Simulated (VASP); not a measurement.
# Band structures of ZrS₂ and ZrSe₂

ZrS₂ and ZrSe₂ in one structure type (P3̄m1), both computed with LDA in VASP. They differ in one element alone, S and Se, which stand in one column of the periodic table. Each panel has its zero at its own valence-band top.

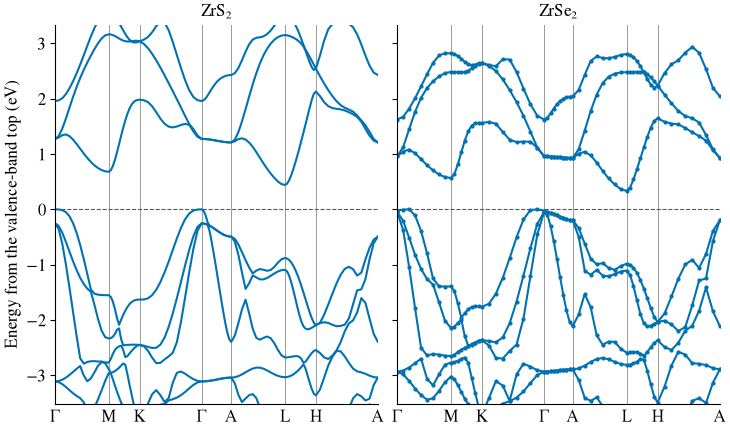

| compound | a (Å) | gap on the path (eV) | kind | valence top | conduction bottom |
| --- | --- | --- | --- | --- | --- |
| ZrS₂ | 3.60 | 0.44 | indirect | Γ | L |
| ZrSe₂ | 3.77 | 0.33 | indirect | between Γ and M (about 22 % of the way from Γ) | L |

From ZrS₂ to ZrSe₂ the gap falls, from 0.44 to 0.33 eV. Both gaps are indirect on this path. Spin–orbit coupling is left out, which matters most for the heaviest of them.

Wall times of the underlying runs (VASP, SCF and bands, LDA, 3 atoms), on shared hosts:

| formula | k-mesh | cutoff | hardware | wall time |
| --- | --- | --- | --- | --- |
| ZrS2 | 7×7×4 | 400 eV | 2 MPI ranks of Intel Xeon Platinum 8488C (Sapphire Rapids) | 70 s |
| ZrSe2 | 6×6×4 | 350 eV | 4 MPI ranks of AMD EPYC 7R43 (Zen 3) | 22 s |
